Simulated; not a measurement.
**Geometry relaxation, with input and output: C20Cl (part 1 of 3)**

- system: C20Cl (slab, 21 atoms in the cell)
- method: DFT PBE, scalar-relativistic, plane waves, PAW, PAW set soft_1, no spin polarisation

The structure derives from a Materials Project entry. The input holds or restrains some coordinates. Forces given for the steps count only the free coordinates. Figures and captions count atoms from 1; the log counts them from 0 in places.

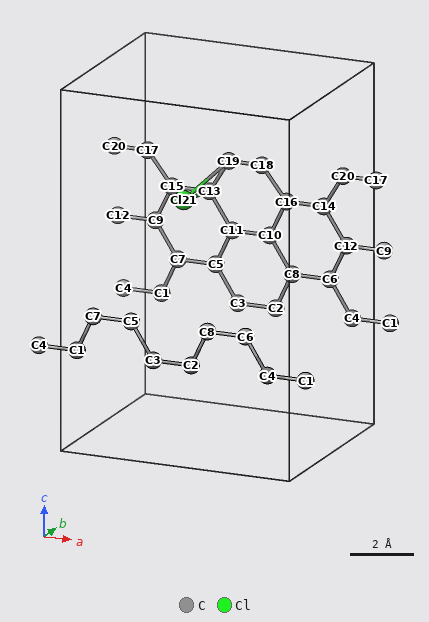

Fig. 1: The structure as given in the input (ball-and-stick view of the cell of the calculation, with the vacuum cut short, seen slightly off an axis; neighbours outside the cell are drawn fainter; atoms are numbered from 1 in the order of the input). An atom can appear more than once, as a periodic image.

## Input file
```yaml
crystal:
  lattice:
    - [8.5436715405, 0.0, 0.0]
    - [-2.1359178851, 8.6110540208, 0.0]
    - [0.0, 0.0, 20.2788010925]
  atoms:
    - { symbol: C, position: [0.0782061927, 0.9794914374, 0.1972503198] }
    - { symbol: C, position: [0.5782061927, 0.9794914374, 0.1972503198] }
    - { symbol: C, position: [0.411539526, 0.9794914374, 0.1972503198] }
    - { symbol: C, position: [0.911539526, 0.9794914374, 0.1972503198] }
    - { symbol: C, position: [0.3230790521, 0.9589828748, 0.2574344476] }
    - { symbol: C, position: [0.823079052, 0.9589828748, 0.2574344476] }
    - { symbol: C, position: [0.1564123854, 0.9589828748, 0.2574344476] }
    - { symbol: C, position: [0.6564123854, 0.9589828748, 0.2574344476] }
    - { symbol: C, position: [0.0669021097, 0.9383827631, 0.317527029] }
    - { symbol: C, position: [0.5669021097, 0.9383827631, 0.317527029] }
    - { symbol: C, position: [0.4022889442, 0.9383825652, 0.317527032] }
    - { symbol: C, position: [0.9022889442, 0.9383825652, 0.317527032] }
    - { symbol: C, position: [0.3111130079, 0.9176685367, 0.3778997893] }
    - { symbol: C, position: [0.8111130079, 0.9176685367, 0.3778997893] }
    - { symbol: C, position: [0.1477209542, 0.9176685463, 0.3778997009] }
    - { symbol: C, position: [0.6477209542, 0.9176685463, 0.3778997009] }
    - { symbol: C, position: [0.0473696108, 0.8987953018, 0.4329048139] }
    - { symbol: C, position: [0.5473696108, 0.8987953018, 0.4329048139] }
    - { symbol: C, position: [0.40202608, 0.8987945823, 0.4329053307] }
    - { symbol: C, position: [0.90202608, 0.8987945823, 0.4329053307] }
    - { symbol: Cl, position: [0.2973696108, 1.6487953018, 0.3878387896] }
basis:
  ecutwfc: 420
kpoints:
  mp_grid: { grid: [4, 3, 1] }
hamiltonian:
  xc: pbe
  pseudopotentials: { kind: paw, paw: { folder: soft_1 } }
scf:
  occupations: { method: gaussian, width: 0.1 }
output:
  forces: true
  eigenvalues: true
  write_density: true
  write_potential: true
  elf: true
  volumetric_format: npy
relax:
  adjacent_minimum: "off"
  f_tol: 0.025
  max_steps: 16
  constraints:
    - { sites: [0, 1, 2, 3, 4, 5, 6, 7, 8, 9, 10, 11, 12, 13, 14, 15, 16, 17, 18, 19] }
    - { sites: [20], fix: xy }
efield:
  axis: 3
  dipole_correction: true
  ramp_width: 0.04
```

Launched with:
```bash
dft run input.yaml --threads 4 --pin off --max-ram 12288MiB --backend cpu --events-out ev --progress --plain --runs-dir out
```

## Log
```
Engine: dft, aarch64-unknown-linux-gnu
Pseudopotentials: kind: paw
Pseudopotential: C, paw, valence charge 4, recommended cutoff 420 eV (normal), [file]
Pseudopotential: Cl, paw, valence charge 7, recommended cutoff 420 eV (normal), [file]
Functional definition: PBE
  parameter kappa = 0.804
  parameter beta = 0.06672455060314922
  exchange = pbe_x(kappa = kappa, mu = beta*pi^2/3)
  correlation = pbe_c(beta = beta)
Crystal: 21 atoms, lattice volume = 1491.912 Å³
Basis set: ecut = 420 eV, 29123 PW (Γ), exchange–correlation on 120×120×288 points (8 copies of the dense FFT grid, shifted against one another)
Bands: 65, of which v1, the nominal top of the filled ones, is band 44 counted from 1 (43 counted from 0)
Symmetry: 1 space group operations
Space group: P1 (ITA 1), of the structure as read, at distance tolerance 1.1e-4 Å
k-points: 7 of 12 (time reversal used)
Non-local potential: C, projectors of the file, l = 0: 2, l = 1: 2, l = 2: 1
Non-local potential: Cl, projectors of the file, l = 0: 2, l = 1: 2, l = 2: 1
PAW form: soft (Blöchl's): semilocal exchange-correlation on the pseudo side does not see the compensation charge
PAW one-centre angular grid: C, 110 points (default); XC on 64 Gauss nodes
PAW one-centre angular grid: Cl, 110 points (default); XC on 64 Gauss nodes
Initial density: superposition of atomic densities (neutral atoms: chi_scale 0, normalization atom)
Initial wavefunctions: pseudopotential atomic-orbital guess
Functional: x = pbe(κ = 0.804, μ = 0.2195149727645171), c = pbe(β = 0.06672455060314922)
SCF iter   1: F=—  HF=-6089.953976 eV  |F-HF|=—  |Δ(HF+E_count)|=         —  Δρ=4.64e-2  dr2=3.52e1  ethr=3.10e-3  p=0.000 e·Å  D=1.43e-7 V/Å  ΔV_dip=-0.00 eV  dr2_dipole=2.69e-1  V_vac-E_F(+/−)=8.11/8.11 eV  ⟨swp⟩=10.6  Hψ=2717  notcnv=0  defer=37
efield: sawtooth ramp at fractional position 0.7951 (placed from the atoms, in the widest stretch of the axis that holds none; the zero of the levels goes with the place), width 0.0400; the density the first Hamiltonian is built on has a dipole p = 0.000 e·Å; the dipole correction subtracts the counter field D = 1.43e-7 V/Å, which shifts the + side's vacuum level by -0.00 eV against the − side's; the planar-averaged density in the ramp window peaks in size at 2.6e-7 e/Å³
preconditioner: auto → LDOS  [insulator: Δε(μ)=0.191 eV  Ē_g=12.706 eV  σ=0.100 eV  W_gap=0.54  n_scr=118 (ndim 8)  ℏωp=8.5 eV  f_vac=0.761  D(μ)=7.17/eV (n_scr^D=20)  ε∞_Penn≈1.5  β→1.0]
SCF iter   2: F=—  HF=-6079.667812 eV  |F-HF|=—  |Δ(HF+E_count)|=    1.03e1  Δρ=1.97e-2  dr2=6.81e0  ethr=3.10e-3  p=0.553 e·Å  D=6.71e-2 V/Å  ΔV_dip=-1.36 eV  dr2_dipole=1.28e-1  V_vac-E_F(+/−)=5.07/6.43 eV  ⟨swp⟩=3.7  Hψ=1140  notcnv=0  defer=105
SCF iter   3: F=—  HF=-6077.968607 eV  |F-HF|=—  |Δ(HF+E_count)|=    1.70e0  Δρ=5.09e-3  dr2=8.35e-1  ethr=3.10e-3  p=0.196 e·Å  D=2.37e-2 V/Å  ΔV_dip=-0.48 eV  dr2_dipole=4.51e-2  V_vac-E_F(+/−)=6.03/6.51 eV  ⟨swp⟩=3.0  Hψ=953  notcnv=0  defer=98
SCF iter   4: F=—  HF=-6077.814396 eV  |F-HF|=—  |Δ(HF+E_count)|=   1.54e-1  Δρ=1.97e-3  dr2=1.27e-1  ethr=9.60e-4  p=0.214 e·Å  D=2.60e-2 V/Å  ΔV_dip=-0.53 eV  dr2_dipole=1.33e-2  V_vac-E_F(+/−)=5.87/6.39 eV  ⟨swp⟩=2.0  Hψ=632  notcnv=0  defer=98
SCF iter   5: F=—  HF=-6077.807927 eV  |F-HF|=—  |Δ(HF+E_count)|=   6.47e-3  Δρ=9.80e-4  dr2=2.67e-2  ethr=1.46e-4  p=0.182 e·Å  D=2.21e-2 V/Å  ΔV_dip=-0.45 eV  dr2_dipole=1.07e-3  V_vac-E_F(+/−)=5.82/6.27 eV  ⟨swp⟩=2.1  Hψ=692  notcnv=0  defer=98
SCF iter   6: F=—  HF=-6077.803687 eV  |F-HF|=—  |Δ(HF+E_count)|=   4.24e-3  Δρ=1.78e-4  dr2=6.30e-4  ethr=3.07e-5  p=0.167 e·Å  D=2.02e-2 V/Å  ΔV_dip=-0.41 eV  dr2_dipole=6.45e-6  V_vac-E_F(+/−)=5.82/6.23 eV  ⟨swp⟩=2.3  Hψ=672  notcnv=0  defer=98
SCF iter   7: F=—  HF=-6077.803845 eV  |F-HF|=—  |Δ(HF+E_count)|=   1.57e-4  Δρ=6.91e-5  dr2=1.02e-4  ethr=7.24e-7  p=0.164 e·Å  D=1.99e-2 V/Å  ΔV_dip=-0.40 eV  dr2_dipole=1.01e-5  V_vac-E_F(+/−)=5.82/6.22 eV  ⟨swp⟩=2.0  Hψ=664  notcnv=0  defer=98
SCF iter   8: F=—  HF=-6077.803917 eV  |F-HF|=—  |Δ(HF+E_count)|=   7.28e-5  Δρ=3.87e-5  dr2=3.58e-5  ethr=1.18e-7  p=0.161 e·Å  D=1.95e-2 V/Å  ΔV_dip=-0.40 eV  dr2_dipole=6.63e-8  V_vac-E_F(+/−)=5.82/6.22 eV  ⟨swp⟩=2.4  Hψ=627  notcnv=0  defer=98
SCF iter   9: F=-6077.803919 eV  HF=-6077.803921 eV  |F-HF|=2.54e-6  |Δ(HF+E_count)|=   3.79e-6  Δρ=1.57e-5  dr2=7.08e-6  ethr=1.80e-8  p=0.160 e·Å  D=1.94e-2 V/Å  ΔV_dip=-0.39 eV  dr2_dipole=2.64e-8  V_vac-E_F(+/−)=5.82/6.22 eV  ⟨swp⟩=36.1  Hψ=6177  notcnv=0
SCF 1 converged in 9 iterations: F = -6077.803919 eV  dr2 = 7.08e-6
  Residual-converged pass: ⟨swp⟩=1.0  Hψ=483  notcnv=0  max |occ|·‖R‖ = 7.0e-9 eV (tolerance 1.0e-8 eV)  dr2=7.08e-6  dr2_onsite=6.76e-8  max |Δocc| = 3.1e-11
  greatest PAW one-centre occupation: 0.915 electrons in one spin orbital (limit 2), on the Cl atom at site 20 (counted from 0), in its partial waves of l = 0
relax step   1: F+E_penalty+E_count = -6077.80391863 eV  Δ(F+E_penalty+E_count) = +0.000e0 eV  max|allowed force component| = 1.901e-1 eV/Å  Δτ_max = 0.0000 Å  (9 SCF iters, dr2 threshold 1.56e-5 eV, accepted)
Initial density: handed on by an earlier stage of this run
Initial wavefunctions: those handed on with the density
iter 1 solved again at ethr=6.16e-5 eV; its pass at ethr=3.10e-3 eV (dr2=5.36e-2 eV) is discarded
SCF iter   1: F=—  HF=-6077.834270 eV  |F-HF|=—  |Δ(HF+E_count)|=         —  Δρ=1.26e-3  dr2=5.20e-2  ethr=6.16e-5  p=0.160 e·Å  D=1.94e-2 V/Å  ΔV_dip=-0.39 eV  dr2_dipole=2.95e-3  V_vac-E_F(+/−)=5.80/6.19 eV  ⟨swp⟩=1.3  Hψ=1140  notcnv=0  defer=98
efield: sawtooth ramp at fractional position 0.7951 (handed on by an earlier solve), width 0.0400; the density the first Hamiltonian is built on has a dipole p = 0.160 e·Å; the dipole correction subtracts the counter field D = 1.94e-2 V/Å, which shifts the + side's vacuum level by -0.39 eV against the − side's; the planar-averaged density in the ramp window peaks in size at 4.2e-7 e/Å³
preconditioner: auto → LDOS  [insulator: Δε(μ)=0.109 eV  Ē_g=12.173 eV  σ=0.100 eV  W_gap=0.54  n_scr=118 (ndim 8)  ℏωp=9.0 eV  f_vac=0.779  D(μ)=6.37/eV (n_scr^D=16)  ε∞_Penn≈1.5  β→1.0]
SCF iter   2: F=—  HF=-6077.829789 eV  |F-HF|=—  |Δ(HF+E_count)|=   4.48e-3  Δρ=5.28e-4  dr2=3.87e-3  ethr=5.98e-5  p=0.154 e·Å  D=1.86e-2 V/Å  ΔV_dip=-0.38 eV  dr2_dipole=2.87e-6  V_vac-E_F(+/−)=5.83/6.20 eV  ⟨swp⟩=2.0  Hψ=393  notcnv=0  defer=98
SCF iter   3: F=—  HF=-6077.829956 eV  |F-HF|=—  |Δ(HF+E_count)|=   1.67e-4  Δρ=3.46e-4  dr2=3.38e-3  ethr=4.45e-6  p=0.156 e·Å  D=1.89e-2 V/Å  ΔV_dip=-0.38 eV  dr2_dipole=6.88e-5  V_vac-E_F(+/−)=5.82/6.21 eV  ⟨swp⟩=2.0  Hψ=648  notcnv=0  defer=98
SCF iter   4: F=—  HF=-6077.829601 eV  |F-HF|=—  |Δ(HF+E_count)|=   3.54e-4  Δρ=1.27e-4  dr2=4.84e-4  ethr=3.88e-6  p=0.155 e·Å  D=1.88e-2 V/Å  ΔV_dip=-0.38 eV  dr2_dipole=1.37e-6  V_vac-E_F(+/−)=5.82/6.21 eV  ⟨swp⟩=3.0  Hψ=643  notcnv=0  defer=98
SCF iter   5: F=—  HF=-6077.829528 eV  |F-HF|=—  |Δ(HF+E_count)|=   7.37e-5  Δρ=7.06e-5  dr2=1.30e-4  ethr=5.56e-7  p=0.155 e·Å  D=1.88e-2 V/Å  ΔV_dip=-0.38 eV  dr2_dipole=3.22e-7  V_vac-E_F(+/−)=5.83/6.21 eV  ⟨swp⟩=2.7  Hψ=575  notcnv=0  defer=98
SCF iter   6: F=—  HF=-6077.829515 eV  |F-HF|=—  |Δ(HF+E_count)|=   1.27e-5  Δρ=3.09e-5  dr2=2.76e-5  ethr=1.49e-7  p=0.155 e·Å  D=1.88e-2 V/Å  ΔV_dip=-0.38 eV  dr2_dipole=7.05e-7  V_vac-E_F(+/−)=5.83/6.21 eV  ⟨swp⟩=2.7  Hψ=584  notcnv=0  defer=98
SCF iter   7: F=—  HF=-6077.829517 eV  |F-HF|=—  |Δ(HF+E_count)|=   1.61e-6  Δρ=1.32e-5  dr2=5.23e-6  ethr=3.18e-8  p=0.154 e·Å  D=1.87e-2 V/Å  ΔV_dip=-0.38 eV  dr2_dipole=4.33e-7  V_vac-E_F(+/−)=5.83/6.21 eV  ⟨swp⟩=2.9  Hψ=617  notcnv=0  defer=98
SCF iter   8: F=-6077.829521 eV  HF=-6077.829520 eV  |F-HF|=9.15e-7  |Δ(HF+E_count)|=   3.80e-6  Δρ=4.65e-6  dr2=4.51e-7  ethr=2.60e-9  p=0.154 e·Å  D=1.87e-2 V/Å  ΔV_dip=-0.38 eV  dr2_dipole=2.75e-8  V_vac-E_F(+/−)=5.83/6.21 eV  ⟨swp⟩=23.0  Hψ=4520  notcnv=0
SCF 2 converged in 8 iterations: F = -6077.829521 eV  dr2 = 4.51e-7
[... from here on the iterations of each SCF are left out, up to the last one ...]
relax step   2: F+E_penalty+E_count = -6077.82952122 eV  Δ(F+E_penalty+E_count) = -2.560e-2 eV  max|allowed force component| = 3.012e-1 eV/Å  Δτ_max = 0.1048 Å  (8 SCF iters, dr2 threshold 2.26e-6 eV, accepted)
efield: sawtooth ramp at fractional position 0.7951 (handed on by an earlier solve), width 0.0400; the density the first Hamiltonian is built on has a dipole p = 0.154 e·Å; the dipole correction subtracts the counter field D = 1.87e-2 V/Å, which shifts the + side's vacuum level by -0.38 eV against the − side's; the planar-averaged density in the ramp window peaks in size at 4.3e-7 e/Å³
preconditioner: auto → LDOS  [metal: Δε(μ)=0.075 eV  Ē_g=12.185 eV  σ=0.100 eV  W_gap=0.39  n_scr=118 (ndim 8)  ℏωp=9.0 eV  f_vac=0.779  D(μ)=7.28/eV (n_scr^D=20)  β→1.0]
SCF 3 converged in 8 iterations: F = -6077.908929 eV  dr2 = 2.07e-6
relax step   3: F+E_penalty+E_count = -6077.90892918 eV  Δ(F+E_penalty+E_count) = -7.941e-2 eV  max|allowed force component| = 5.207e-1 eV/Å  Δτ_max = 0.1931 Å  (8 SCF iters, dr2 threshold 5.67e-6 eV, accepted)
efield: sawtooth ramp at fractional position 0.7951 (handed on by an earlier solve), width 0.0400; the density the first Hamiltonian is built on has a dipole p = 0.141 e·Å; the dipole correction subtracts the counter field D = 1.72e-2 V/Å, which shifts the + side's vacuum level by -0.35 eV against the − side's; the planar-averaged density in the ramp window peaks in size at 4.9e-7 e/Å³
preconditioner: auto → LDOS  [metal: Δε(μ)=0.085 eV  Ē_g=12.194 eV  σ=0.100 eV  W_gap=0.44  n_scr=118 (ndim 8)  ℏωp=9.0 eV  f_vac=0.779  D(μ)=7.38/eV (n_scr^D=20)  β→1.0]
SCF 4 converged in 7 iterations: F = -6078.029597 eV  dr2 = 4.41e-5
relax step   4: F+E_penalty+E_count = -6078.02959701 eV  Δ(F+E_penalty+E_count) = -1.207e-1 eV  max|allowed force component| = 7.065e-1 eV/Å  Δτ_max = 0.1950 Å  (7 SCF iters, dr2 threshold 1.00e-4 eV, accepted)
efield: sawtooth ramp at fractional position 0.7951 (handed on by an earlier solve), width 0.0400; the density the first Hamiltonian is built on has a dipole p = 0.123 e·Å; the dipole correction subtracts the counter field D = 1.49e-2 V/Å, which shifts the + side's vacuum level by -0.30 eV against the − side's; the planar-averaged density in the ramp window peaks in size at 4.1e-7 e/Å³
preconditioner: auto → LDOS  [insulator: Δε(μ)=0.103 eV  Ē_g=12.202 eV  σ=0.100 eV  W_gap=0.53  n_scr=118 (ndim 8)  ℏωp=9.0 eV  f_vac=0.779  D(μ)=7.46/eV (n_scr^D=20)  ε∞_Penn≈1.5  β→1.0]
SCF 5 converged in 7 iterations: F = -6078.178473 eV  dr2 = 4.27e-5
relax step   5: F+E_penalty+E_count = -6078.17847311 eV  Δ(F+E_penalty+E_count) = -1.489e-1 eV  max|allowed force component| = 8.035e-1 eV/Å  Δτ_max = 0.1950 Å  (7 SCF iters, dr2 threshold 1.00e-4 eV, accepted)
efield: sawtooth ramp at fractional position 0.7951 (handed on by an earlier solve), width 0.0400; the density the first Hamiltonian is built on has a dipole p = 0.098 e·Å; the dipole correction subtracts the counter field D = 1.19e-2 V/Å, which shifts the + side's vacuum level by -0.24 eV against the − side's; the planar-averaged density in the ramp window peaks in size at 4.8e-7 e/Å³
preconditioner: auto → LDOS  [insulator: Δε(μ)=0.122 eV  Ē_g=12.208 eV  σ=0.100 eV  W_gap=0.61  n_scr=118 (ndim 8)  ℏωp=9.0 eV  f_vac=0.779  D(μ)=7.46/eV (n_scr^D=20)  ε∞_Penn≈1.5  β→1.0]
SCF 6 converged in 7 iterations: F = -6078.335555 eV  dr2 = 2.80e-5
relax step   6: F+E_penalty+E_count = -6078.33555481 eV  Δ(F+E_penalty+E_count) = -1.571e-1 eV  max|allowed force component| = 7.892e-1 eV/Å  Δτ_max = 0.1950 Å  (7 SCF iters, dr2 threshold 1.00e-4 eV, accepted)
efield: sawtooth ramp at fractional position 0.7951 (handed on by an earlier solve), width 0.0400; the density the first Hamiltonian is built on has a dipole p = 0.067 e·Å; the dipole correction subtracts the counter field D = 8.11e-3 V/Å, which shifts the + side's vacuum level by -0.16 eV against the − side's; the planar-averaged density in the ramp window peaks in size at 5.1e-7 e/Å³
preconditioner: auto → LDOS  [insulator: Δε(μ)=0.121 eV  Ē_g=12.211 eV  σ=0.100 eV  W_gap=0.61  n_scr=118 (ndim 8)  ℏωp=9.0 eV  f_vac=0.778  D(μ)=7.36/eV (n_scr^D=20)  ε∞_Penn≈1.5  β→1.0]
SCF 7 converged in 6 iterations: F = -6078.479257 eV  dr2 = 5.46e-5
```

The PBE relaxation behind this (21 atoms in its input) took 3.7 min (wall time) on 4 threads of Arm Neoverse V2, with a peak memory of 2.4 GiB. The host was shared, so the time is rough. The program was a development build.
